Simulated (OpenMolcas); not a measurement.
## Run report: Pa⁴⁺, multiconfigurational calculation

Pa⁴⁺, among 6 point charges of −1 e at 2.24 Å, tetragonal octahedron (D4h), axial distortion 1.01, whose field is part of the energies. Computed at this level: state-averaged SS-CASPT2, IPEA shift 0.25, imaginary shift 0.1 hartree, closed shells 6s 6p correlated, active space 1 electron in the shell 5f, basis ANO-RCC-VTZP, DKH2 scalar Hamiltonian, spin-orbit coupling by RASSI with atomic mean-field integrals (OpenMolcas).

**Input**
```
&GATEWAY
Coord
1

Pa 0.0 0.0 0.0
Basis=ANO-RCC-VTZP
Group=XYZ
NoMove
AngMom=0.0 0.0 0.0
AMFI
XField
3 Angstrom 0
2.240000 0.000000 0.000000 -1.000000
0.000000 2.240000 0.000000 -1.000000
0.000000 0.000000 2.262400 -1.000000
&SEWARD
&RASSCF
FileOrb=start.orb
Symmetry=2
Spin=2
nActEl=1 0 0
Inactive=21 22
Ras2=0 7
CIRoot=7 7 1
SDav=7
CIMx=300
Iter=120 100
PrWF=0.3
OrbListing=Nothing
MaxOrb=0
>>> COPY $Project.JobIph JOB001
&RASSI
NrOfJobIphs=1 7
1 2 3 4 5 6 7
IphNames
JOB001
EJob
SpinOrbit
DIPRint=1.0
SOCoupling=1000.0
Subsets=2
Property=9
'ANGMOM' 1 'ANGMOM' 2 'ANGMOM' 3 'MLTPL  1' 1 'MLTPL  1' 2 'MLTPL  1' 3
'AMFI' 1 'AMFI' 2 'AMFI' 3
SOProperty=3
'ANGMOM' 1 'ANGMOM' 2 'ANGMOM' 3
>>> COPY JOB001 $Project.JobIph
&CASPT2
Multistate=7 1 2 3 4 5 6 7
NoMult
Frozen=20 19
IPEA=0.25
Imaginary=0.1
MaxIter=60
WThr=0.0 0.3 0.05
PrWF=0.5
NoMix
```

The file start.orb holds starting orbitals from an earlier step. A driver script formed the levels outside the program, from RASSI's spin-orbit matrix and the CASPT2 energies (for multi-state variants, the effective Hamiltonian), averaged over the components of each term or state. The log and the time are those of the CASPT2 step.

Run as:
```bash
OMP_NUM_THREADS=1 MOLCAS_MEM=2252 MOLCAS_PROJECT=a pymolcas a.inp > a.log  # once for each step of the input, in one work folder
```

**Output (extracts)**
```
--- CASPT2 ---
Orbital specifications:
      -----------------------

      Symmetry species                           1   2
                                                ag  au
      Frozen orbitals                           20  19
      Inactive orbitals                          1   3
      Active orbitals                            0   7
      Secondary orbitals                        36  34
      Deleted orbitals                           0   0
      Number of basis functions                 57  63
Type of calculation                        SS-CASPT2
      Fock operator                              state-specific
      IPEA shift                                 0.25
      Real shift                                 0.00
      Imaginary shift                            0.10
      The input orbitals will be transformed to quasi-canonical
Reference energy:      -27181.0885776782
      E2 (Non-variational):      -0.1959384654
      Shift correction:          -0.0001582399
      E2 (Variational):          -0.1960967053
      Total energy:          -27181.2846743834
      Residual norm:              0.0000001343
      Reference weight:           0.95073
      Contributions to the CASPT2 correlation energy
      Active & Virtual Only:          0.0000000001
      One Inactive Excited:          -0.0442797073
      Two Inactive Excited:          -0.1516587582
Reference energy:      -27181.0833566823
      E2 (Non-variational):      -0.1969829769
      Shift correction:          -0.0001655848
      E2 (Variational):          -0.1971485617
      Total energy:          -27181.2805052441
      Residual norm:              0.0000001876
      Reference weight:           0.94991
      Contributions to the CASPT2 correlation energy
      Active & Virtual Only:          0.0000000000
      One Inactive Excited:          -0.0452984260
      Two Inactive Excited:          -0.1516845509
::    CASPT2 Root  1     Total energy: -27181.28467438
::    CASPT2 Root  2     Total energy: -27181.28050524
::    CASPT2 Root  3     Total energy: -27181.28050528
::    CASPT2 Root  4     Total energy: -27181.27923972
::    CASPT2 Root  5     Total energy: -27181.27320737
::    CASPT2 Root  6     Total energy: -27181.27375507
::    CASPT2 Root  7     Total energy: -27181.27375509
```

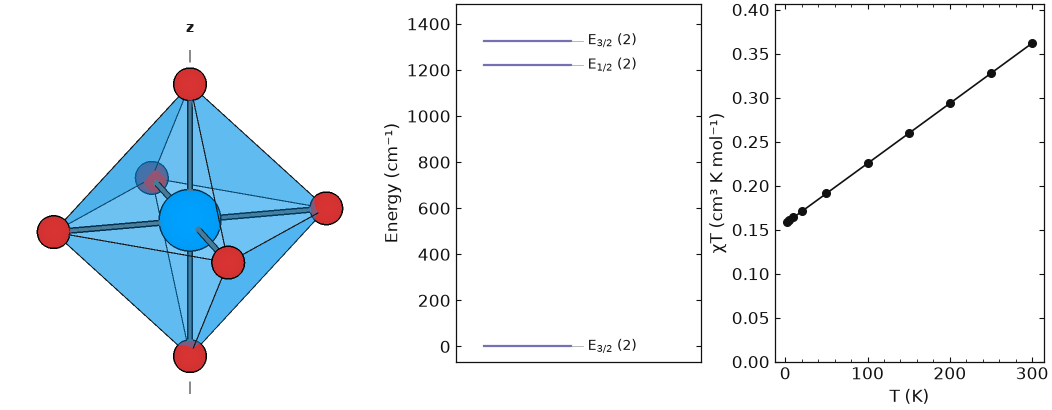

Pa⁴⁺ (5f) among 6 point charges of −1 e at 2.24 Å, arranged as: tetragonal octahedron (D4h), axial distortion 1.01, with its levels and susceptibility. Labels give the representation in O, Td, D4 or D3 as the site allows (double group for half-integer spin) where it could be assigned and, in brackets, the degeneracy; spin-free states, where drawn, share the zero of the spin-orbit levels. Powder susceptibility by Van Vleck's formula. The ground level is E₃/₂, a Kramers doublet, 100 % from states of spin multiplicity 2, effective J = 2.51, with |mJ| = 3/2 the largest share (81 %). Its principal g values are 1.15, 1.36 and 1.36. The next level lies at 1,220 cm⁻¹ (E₁/₂). The lowest J multiplet spreads over 1,330 cm⁻¹. χT is 0.158 cm³ K mol⁻¹ at 2 K and 0.362 at 300 K, an effective moment of 1.70 μB.

**Results in brief**

- outcome: converged
- energy of the lowest spin-free term: −27181.28467 hartree
- energy of the lowest spin-orbit level: −27181.29869 hartree
- CASPT2 correlation energy: −0.1961 hartree
- largest spread among components of a term: 0.0 cm⁻¹
- lowest reference weight: 0.950
- hardware: 1 thread of Intel Xeon @ 2.90GHz (Ice Lake), 128 GiB of memory available, shared host
- wall time: 8.2 s

**Notes**

To bear in mind: point charges have no covalency.
